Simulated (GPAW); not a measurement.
# IrO2: convergence and level of theory in optics

Settings are changed, step by step, from a base run on IrO2. The cell comes from an older database entry, whose edges can differ from later determinations, mostly by under a per cent.

Calculated with GPAW 26.7.0; DFT, LDA, plane-wave PAW (GPAW data sets), scalar-relativistic, RPA, optical limit.

## 1. Starting point

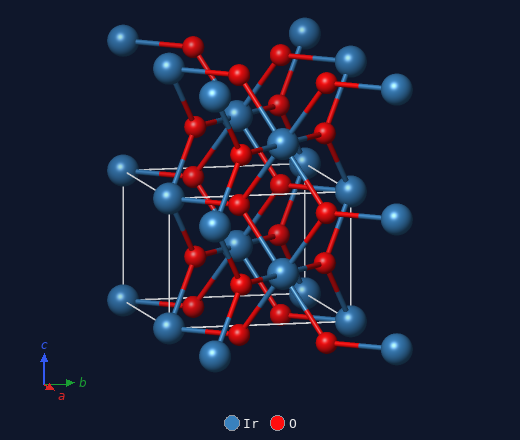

The starting structure, seen slightly off an axis (iridium blue, oxygen red). 2×1×2 cells are drawn. Some periodic images of atoms are drawn too.

Coordinates:

```cif
data_structure
_symmetry_space_group_name_H-M 'P 1'
_symmetry_Int_Tables_number 1
_cell_length_a 4.5051
_cell_length_b 4.5051
_cell_length_c 3.1586
_cell_angle_alpha 90.000
_cell_angle_beta 90.000
_cell_angle_gamma 90.000
_cell_volume 64.11
loop_
_atom_site_label
_atom_site_type_symbol
_atom_site_fract_x
_atom_site_fract_y
_atom_site_fract_z
_atom_site_occupancy
Ir1 Ir 0.50000 0.50000 0.50000 1
Ir2 Ir 0.00000 0.00000 0.00000 1
O3 O 0.80770 0.19230 0.50000 1
O4 O 0.69230 0.69230 0.00000 1
O5 O 0.19230 0.80770 0.50000 1
O6 O 0.30770 0.30770 0.00000 1
```

## 2. Bands for the response

The response needs many more empty bands than the density does.

This step: DFT, LDA, plane-wave PAW (GPAW data sets), scalar-relativistic, bands at fixed density (GPAW 26.7.0).

Contents of nscf.py:

```python
from ase.dft.bandgap import bandgap
from gpaw import GPAW, FermiDirac

calc = GPAW('gs.gpw').fixed_density(kpts={'size': (8, 8, 10), 'gamma': True}, nbands=56, convergence={'bands': 50},
                                    occupations=FermiDirac(0.05), txt='nscf.txt')
print('gap (eV)', bandgap(calc, output=None)[0])
print('direct gap (eV)', bandgap(calc, direct=True, output=None)[0])
print('top band over the Fermi level (eV)', min(calc.get_eigenvalues(kpt=k)[49] for k in range(len(calc.get_ibz_k_points()))) - calc.get_fermi_level())
calc.write('full.gpw', mode='all')
```

Launch:

```
$ OMP_NUM_THREADS=1 python nscf.py
```

Numbers of over 12 decimals in the logs are rounded to 6 here.

The log of the run:

```text
Diagonalizing LCAO Hamiltonian
Converting LCAO to pw mode
convergence criteria:
- Maximum integral of absolute [eigenst]ate change: 4e-08 eV^2 / valence electron
maximum number of iterations: 150

SCF iterations
|iter     |      energy | eigst |  dens |
|iter:   1||             | +2.52 |       |
|iter:   2||             | +1.42 |       |
|iter:   3||             | +0.25 |       |
[...]
|iter:  10||             | -6.31 |       |
|iter:  11||             | -7.07 |       |
|iter:  12||             | -7.68c|       |
SCF steps: 12
  __  _  _
 | _ |_)|_||  |
 |__||  | ||/\| - 26.7.0

Versions:
  Python: 3.12.14
  ASE:    3.29.0
  Numpy:  2.5.5
  Scipy:  1.18.1
  Libxc:  7.0.0

Input parameters:
  mode=PW(ecut=400.0),
  convergence={'bands': 50},
  gpts=array([21, 21, 15]),
  kpts=MonkhorstPack(size=(8, 8, 10), gamma=True),
  maxiter=150,
  nbands=56,
  occupations=Occupations(name='fermi-dirac', width=0.05, fixmagmom=False),
  parallel={},
  xc=XC(name='LDA')

--- standard output ---
gap (eV) 0.0
direct gap (eV) 0.0
top band over the Fermi level (eV) 22.150282
```

The job ended after 4.6 min (1 thread of AMD EPYC 7R43, shared host; peak memory 0.33 GiB).

This run has no spin polarisation, although Ir can carry a moment.

## 3. Dielectric function, RPA

Transitions between filled and empty bands, summed over the zone, give the optical response, so mesh, band count and broadening shape it.

The induced potential is part of this response.

This step: DFT, LDA, plane-wave PAW (GPAW data sets), scalar-relativistic, RPA, optical limit (GPAW 26.7.0).

Contents of df.py:

```python
from gpaw.response.df import DielectricFunction

df = DielectricFunction('full.gpw', frequencies={'type': 'nonlinear', 'domega0': 0.03, 'omega2': 8},
                        ecut=50,
                        eta=0.15,
                        nbands=50,
                        rate=0.05,
                        txt='df.txt')
for direction in ['x', 'z']:
    df.get_dielectric_function(xc='RPA', direction=direction, filename=f'df_{direction}.csv')
```

Launch:

```
$ OMP_NUM_THREADS=1 python df.py
```

The log of the run:

```text
Using integrator: PointIntegrator
NonLinearFrequencyDescriptor(from 0.000 to 76.487 eV, 515 points)
Nonperiodic BCs:  [False False False]
Using integrator: PointIntegrator
NonLinearFrequencyDescriptor(from 0.000 to 76.487 eV, 515 points)
Nonperiodic BCs:  [False False False]
Using integrator: PointIntegrator

Calculating chi0 body with:
    Ground state adapter containing:
    Number of spins: 1
    Number of kpoints: 640
    Number of irreducible kpoints: 126
    Number of completely occupied states: 25
    Number of partially occupied states: 28

[...]
Integral kind: spectral function wings

Calculating drude chi0 with:
    Number of frequency points:515
    Plasma frequency decay rate: 0.05 eV

    Ground state adapter containing:
    Number of spins: 1
    Number of kpoints: 640
    Number of irreducible kpoints: 126
    Number of completely occupied states: 25
    Number of partially occupied states: 28

Symmetries of q_c:
    Direct symmetries (Uq -> q): 8
    Indirect symmetries (TUq -> q): 0
In total 8 allowed symmetries.

126 groups of equivalent kpoints. 80.3125% reduction.

Integral kind: intraband
Plasma frequency:
[[3.26+0.j 0.04-0.j 0.  +0.j]
 [0.04-0.j 3.26+0.j 0.  +0.j]
 [0.  +0.j 0.  +0.j 3.  -0.j]]
```

Wall time 62 s (1 thread); peak memory 0.29 GiB.

The Im ε has structure finer than the step of the table below, so its rows give means over 1 eV, whole bins alone (the curve runs from 0.305 to 22.0 eV). Peaks (eV: height): E ∥ x 3.3: 6.08, 6.9: 6.91; E ∥ z 6.3: 9.16, 7.1: 8.88, 17.3: 2.85.

Sum at mesh points, not converged in k. Table of Im ε by photon energy; means over each step:

| photon energy (eV) | E ∥ x | E ∥ z |
| --- | --- | --- |
| 1 | 6.15 | 12.4 |
| 2 | 2.91 | 4.16 |
| 3 | 5.45 | 2.74 |
| 4 | 4.75 | 4.32 |
| 5 | 4.85 | 6.85 |
| 6 | 4.67 | 8.06 |
| 7 | 6.19 | 7.72 |
| 8 | 3.76 | 5.44 |
| 9 | 2.81 | 3.99 |
| 10 | 2.04 | 2.85 |
| 11 | 2.17 | 1.96 |
| 12 | 2.27 | 1.74 |
| 13 | 1.90 | 1.36 |
| 14 | 1.96 | 1.42 |
| 15 | 1.90 | 1.78 |
| 16 | 1.99 | 2.39 |
| 17 | 1.83 | 2.62 |
| 18 | 1.83 | 2.12 |
| 19 | 1.47 | 1.75 |
| 20 | 1.28 | 1.37 |
| 21 | 1.19 | 1.13 |

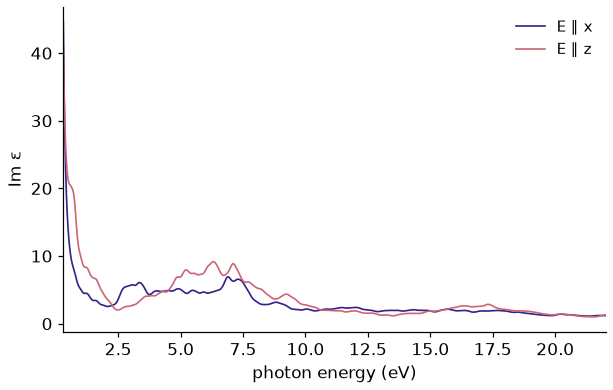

Im ε against photon energy.

## 4. ALDA kernel

ALDA on top of RPA lets exchange and correlation respond too.

This step: DFT, LDA, plane-wave PAW (GPAW data sets), scalar-relativistic, linear-response TDDFT with the ALDA kernel, optical limit (GPAW 26.7.0).

df.py: that of step 3 with these lines changed.

```diff
@@ -8,3 +8,3 @@
                         txt='df.txt')
-for direction in ['x', 'z']:
-    df.get_dielectric_function(xc='RPA', direction=direction, filename=f'df_{direction}.csv')
+for direction in ['x']:
+    df.get_dielectric_function(xc='ALDA', direction=direction, filename=f'df_{direction}.csv')
```

Launch:

```
$ OMP_NUM_THREADS=1 python df.py
```

The log of the run:

```text
Using integrator: PointIntegrator
NonLinearFrequencyDescriptor(from 0.000 to 76.487 eV, 515 points)
Nonperiodic BCs:  [False False False]
Using integrator: PointIntegrator
NonLinearFrequencyDescriptor(from 0.000 to 76.487 eV, 515 points)
Nonperiodic BCs:  [False False False]
Using integrator: PointIntegrator

Calculating chi0 body with:
    Ground state adapter containing:
    Number of spins: 1
    Number of kpoints: 640
    Number of irreducible kpoints: 126
    Number of completely occupied states: 25
    Number of partially occupied states: 28

[...]
Integral kind: spectral function wings

Calculating drude chi0 with:
    Number of frequency points:515
    Plasma frequency decay rate: 0.05 eV

    Ground state adapter containing:
    Number of spins: 1
    Number of kpoints: 640
    Number of irreducible kpoints: 126
    Number of completely occupied states: 25
    Number of partially occupied states: 28

Symmetries of q_c:
    Direct symmetries (Uq -> q): 8
    Indirect symmetries (TUq -> q): 0
In total 8 allowed symmetries.

126 groups of equivalent kpoints. 80.3125% reduction.

Integral kind: intraband
Plasma frequency:
[[3.26+0.j 0.04+0.j 0.  +0.j]
 [0.04+0.j 3.26+0.j 0.  +0.j]
 [0.  +0.j 0.  +0.j 3.  -0.j]]
```

The job ended after 68 s (1 thread; peak memory 0.71 GiB).

The Im ε has structure finer than the step of the table below, so its rows give means over 2 eV, whole bins alone (the curve runs from 0.305 to 22.0 eV). Peaks (eV: height): base run 3.3: 6.08, 6.9: 6.91; ALDA kernel 3.3: 6.05, 6.9: 6.88.

The runs together. Im ε against photon energy; means over each step:

| photon energy (eV) | base run | ALDA kernel |
| --- | --- | --- |
| 2 | 3.79 | 3.79 |
| 4 | 5.07 | 5.08 |
| 6 | 5.01 | 5.02 |
| 8 | 4.24 | 4.22 |
| 10 | 2.19 | 2.26 |
| 12 | 2.17 | 2.25 |
| 14 | 1.95 | 2.03 |
| 16 | 1.90 | 1.99 |
| 18 | 1.78 | 1.87 |
| 20 | 1.29 | 1.37 |

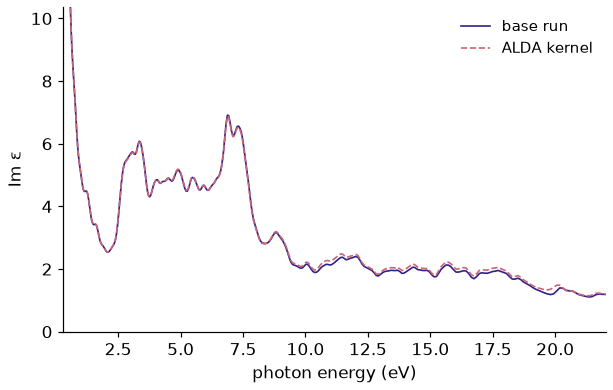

Im ε against photon energy.

## 5. Fewer bands

Against step 3, at the same geometry, the band count changes.

How many empty bands does the window need?

This step: DFT, LDA, plane-wave PAW (GPAW data sets), scalar-relativistic, RPA, optical limit (GPAW 26.7.0).

Contents of df.py:

```python
from gpaw.response.df import DielectricFunction

df = DielectricFunction('full.gpw', frequencies={'type': 'nonlinear', 'domega0': 0.03, 'omega2': 8},
                        ecut=50,
                        eta=0.15,
                        nbands=34,
                        rate=0.05,
                        txt='df.txt')
for direction in ['x']:
    df.get_dielectric_function(xc='RPA', direction=direction, filename=f'df_{direction}.csv')
```

Launch:

```
$ OMP_NUM_THREADS=1 python df.py
```

The log of the run:

```text
Using integrator: PointIntegrator
NonLinearFrequencyDescriptor(from 0.000 to 61.537 eV, 491 points)
Nonperiodic BCs:  [False False False]
Using integrator: PointIntegrator
NonLinearFrequencyDescriptor(from 0.000 to 61.537 eV, 491 points)
Nonperiodic BCs:  [False False False]
Using integrator: PointIntegrator

Calculating chi0 body with:
    Ground state adapter containing:
    Number of spins: 1
    Number of kpoints: 640
    Number of irreducible kpoints: 126
    Number of completely occupied states: 25
    Number of partially occupied states: 28

[...]
Integral kind: spectral function wings

Calculating drude chi0 with:
    Number of frequency points:491
    Plasma frequency decay rate: 0.05 eV

    Ground state adapter containing:
    Number of spins: 1
    Number of kpoints: 640
    Number of irreducible kpoints: 126
    Number of completely occupied states: 25
    Number of partially occupied states: 28

Symmetries of q_c:
    Direct symmetries (Uq -> q): 8
    Indirect symmetries (TUq -> q): 0
In total 8 allowed symmetries.

126 groups of equivalent kpoints. 80.3125% reduction.

Integral kind: intraband
Plasma frequency:
[[3.26+0.j 0.04+0.j 0.  +0.j]
 [0.04+0.j 3.26+0.j 0.  +0.j]
 [0.  +0.j 0.  +0.j 3.  -0.j]]
```

Wall time 37 s (1 thread); peak memory 0.28 GiB.

The runs together. Table of Im ε by photon energy; read off at these points:

| photon energy (eV) | base run | fewer bands |
| --- | --- | --- |
| 2.0 | 2.59 | 2.61 |
| 3.3 | 5.98 | 5.94 |
| 4.0 | 4.82 | 4.80 |
| 4.9 | 5.15 | 5.18 |
| 6.0 | 4.60 | 4.62 |
| 6.9 | 6.90 | 6.78 |
| 8.0 | 3.36 | - |
| 10.0 | 2.13 | - |
| 12.0 | 2.39 | - |
| 14.0 | 1.90 | - |
| 16.0 | 1.92 | - |
| 18.0 | 1.87 | - |
| 20.0 | 1.25 | - |
| 22.0 | 1.19 | - |

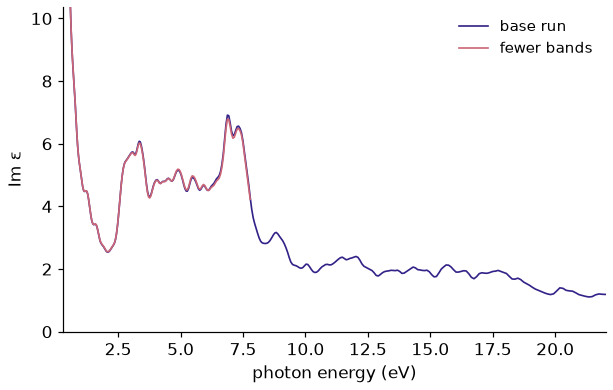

Im ε, plotted against photon energy.

## 6. Carrier damping, 0.4 eV

The carriers' scattering rate is a typed number in the Drude term.

df.py: that of step 5 with these lines changed.

```diff
@@ -5,4 +5,4 @@
                         eta=0.15,
-                        nbands=34,
-                        rate=0.05,
+                        nbands=50,
+                        rate=0.4,
                         txt='df.txt')
```

Launch:

```
$ OMP_NUM_THREADS=1 python df.py
```

The log of the run:

```text
Using integrator: PointIntegrator
NonLinearFrequencyDescriptor(from 0.000 to 76.487 eV, 515 points)
Nonperiodic BCs:  [False False False]
Using integrator: PointIntegrator
NonLinearFrequencyDescriptor(from 0.000 to 76.487 eV, 515 points)
Nonperiodic BCs:  [False False False]
Using integrator: PointIntegrator

Calculating chi0 body with:
    Ground state adapter containing:
    Number of spins: 1
    Number of kpoints: 640
    Number of irreducible kpoints: 126
    Number of completely occupied states: 25
    Number of partially occupied states: 28

[...]
Integral kind: spectral function wings

Calculating drude chi0 with:
    Number of frequency points:515
    Plasma frequency decay rate: 0.4 eV

    Ground state adapter containing:
    Number of spins: 1
    Number of kpoints: 640
    Number of irreducible kpoints: 126
    Number of completely occupied states: 25
    Number of partially occupied states: 28

Symmetries of q_c:
    Direct symmetries (Uq -> q): 8
    Indirect symmetries (TUq -> q): 0
In total 8 allowed symmetries.

126 groups of equivalent kpoints. 80.3125% reduction.

Integral kind: intraband
Plasma frequency:
[[3.26+0.j 0.04+0.j 0.  +0.j]
 [0.04+0.j 3.26+0.j 0.  +0.j]
 [0.  +0.j 0.  +0.j 3.  -0.j]]
```

Wall time 72 s (1 thread); peak memory 0.29 GiB.

The runs together. The Im ε by photon energy; read off at these points:

| photon energy (eV) | base run | carrier damping, 0.4 eV |
| --- | --- | --- |
| 1.0 | 5.08 | - |
| 2.0 | 2.59 | 3.45 |
| 3.0 | 5.68 | 5.95 |
| 3.3 | 5.98 | 6.18 |
| 4.0 | 4.82 | 4.93 |
| 5.0 | 5.05 | 5.11 |
| 6.0 | 4.60 | 4.63 |
| 6.9 | 6.90 | 6.93 |
| 7.0 | 6.59 | 6.62 |
| 8.0 | 3.36 | 3.38 |
| 9.0 | 3.00 | 3.01 |
| 10.0 | 2.13 | 2.14 |
| 11.0 | 2.13 | 2.14 |
| 12.0 | 2.39 | 2.40 |
| 13.0 | 1.83 | 1.83 |
| 14.0 | 1.90 | 1.90 |
| 15.0 | 1.87 | 1.88 |
| 16.0 | 1.92 | 1.93 |
| 17.0 | 1.86 | 1.86 |
| 18.0 | 1.87 | 1.87 |
| 19.0 | 1.46 | 1.47 |
| 20.0 | 1.25 | 1.26 |
| 21.0 | 1.17 | 1.17 |
| 22.0 | 1.19 | 1.19 |

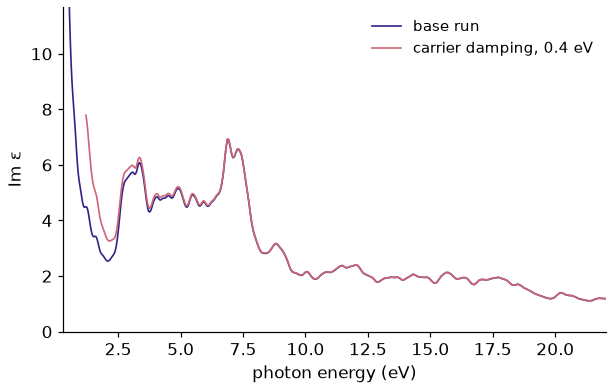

Im ε, plotted against photon energy.

## 7. What came out

The carriers' damping of 0.05 eV is typed, not computed; it shapes the response at the lowest energies. The run has no spin polarisation; magnetic order or correlation, untested here, could change the spectrum. Spin-orbit coupling is left out although heavy atoms are present. The curves end at 22 eV, about where the summed bands run out. In this version of GPAW the matrix elements of the optical limit are incomplete, which can lower ε − 1 by up to a tenth where first-row anions or d states rule, and shift it by more in d metals. GPAW's carrier term has the form −ωp²/(ω + i·rate)², which damps like twice the rate and fails at low energy, so the curves leave the lowest energies out. In the base run the sum runs over mesh points 0.20 Å⁻¹ apart with no interpolation, so peaks are partly noise of the mesh, and the Drude plasma energy, a sum over the Fermi surface, isn't converged.

[Machine, clock and banner lines and Python warnings are left out of the logs.]

[Logs are printed without paths, hosts, clocks, repeated set-up lines and the standing remarks that a program may print on its own settings, such as how far it seeks lower states.]

[Hosts, paths, dates, database ids (printed as entryN), source tags and the programs' standing remarks are cut or masked in the printed files.]
